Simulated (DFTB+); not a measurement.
System: MoS₂, space group P-3m1 (No. 164).

Starting cell:
```
CELL_PARAMETERS angstrom
3.22746 0.00000 0.00000
-1.61373 2.79507 0.00000
0.00000 0.00000 6.31247
ATOMIC_POSITIONS crystal
Mo 0.00000 0.00000 0.50000
S 0.66667 0.33333 0.74468
S 0.33333 0.66667 0.25532
```

How it was computed, with DFTB+ 25.1: tight-binding or semiempirical theory, no spin polarisation; energies at scaled volumes of the given cell, shape and fractions fixed, counted from the fit's minimum, third-order Birch-Murnaghan fit. Level: GFN1-xTB.

- k mesh: 3×3×3
- occupations: Fermi–Dirac
- smearing width: 0.05 eV
- potentials: the method's own minimal valence basis
- program settings: supercell 2,2,1, atoms in supercell 12

Predict the energy against volume. The volume takes the values 17.84, 18.22, 18.60, 18.98, 19.36, 19.74, 20.12 Å³/atom.

A third-order Birch–Murnaghan fit gives V0 = 19.93 Å³/atom, B0 = 81.1 GPa and B′ = 4.9. The energy is 68.51 meV/atom at volume 17.84 Å³/atom and 0.48 meV/atom at 20.12 Å³/atom; the lowest computed point is at volume 19.74 Å³/atom (0.42 meV/atom).

```csv
volume (Å³/atom),energy (meV/atom)
17.84,68.51
18.22,43.92
18.60,25.47
18.98,12.45
19.36,4.27
19.74,0.42
20.12,0.48
```

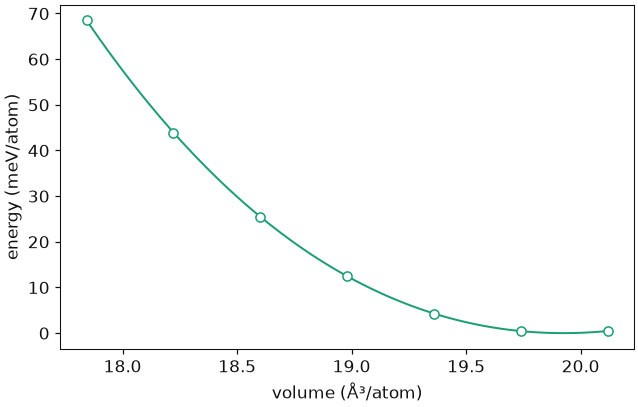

Note: older periodic electrostatics; shape and atomic fractions are frozen while scaling, which makes layered, chain and framework solids too stiff.

Run time: the DFTB+ run behind this took 72 s of wall time on one thread of Intel Xeon at 2.5 GHz (Skylake/Cascade Lake). The host was shared with other jobs, which can slow a run.
